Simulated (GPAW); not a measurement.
# Band structures of LiF, NaF and KF

LiF, NaF and KF in one structure type (Fm3̄m), each computed with PBE in GPAW. They differ in one element alone, Li, Na and K, which stand in one column of the periodic table. Each panel has its zero at its own valence-band top.

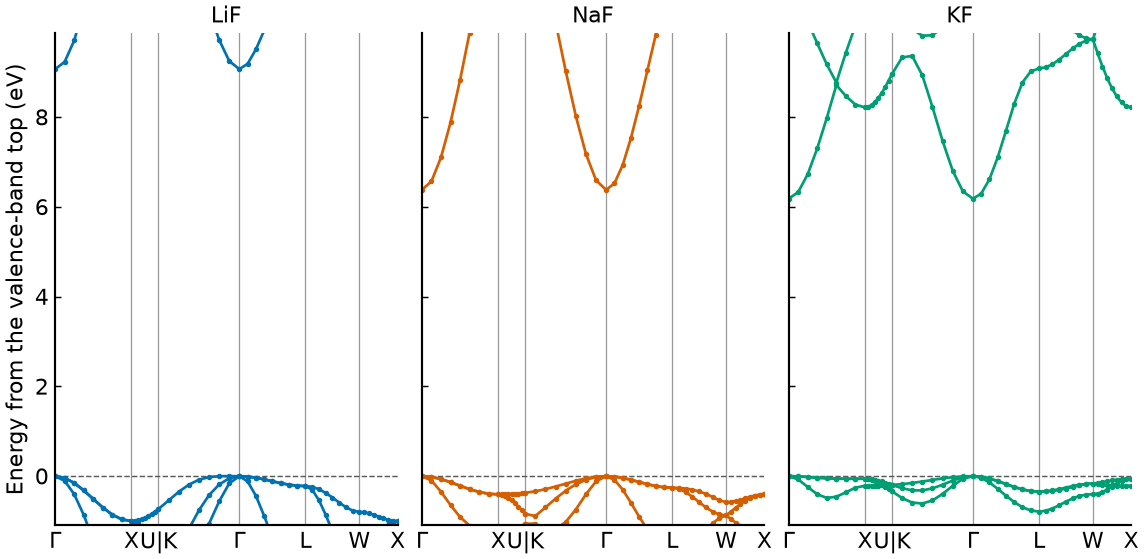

```
compound  a (Å)  gap on the path (eV)           kind                                     valence top  conduction bottom
     LiF   4.03                  9.07  nearly direct  between Γ and K (about 13 % of the way from Γ)                  Γ
     NaF   4.62                  6.38         direct                                               Γ                  Γ
      KF   5.34                  6.18         direct                                               Γ                  Γ
```

From LiF to KF the gap falls at each step, from 9.07 to 6.18 eV. LiF is nearly direct, NaF is direct and KF is direct.

Wall times in the study that this comes from, which may hold more runs than are used here (GPAW, PBE, 2 atoms, cutoff 600 eV), on shared hosts:

| run | formula | k-mesh | hardware | wall time |
| --- | --- | --- | --- | --- |
| SCF | LiF | 10×10×10 | 4 MPI ranks of Arm Neoverse V2 | 4.3 s |
| bands | LiF | – | 4 MPI ranks of Arm Neoverse V2 | 3.8 s |
| SCF | NaF | 8×8×8 | 4 MPI ranks of Arm Neoverse V2 | 4.1 s |
| bands | NaF | – | 4 MPI ranks of Arm Neoverse V2 | 3.9 s |
| SCF | KF | 8×8×8 | 4 MPI ranks of Intel Xeon Platinum 8488C (Sapphire Rapids) | 6.6 s |
| bands | KF | – | 4 MPI ranks of Intel Xeon Platinum 8488C (Sapphire Rapids) | 6.4 s |

Each time is that of one step. Some steps read the files of earlier runs, which need not all be listed here.
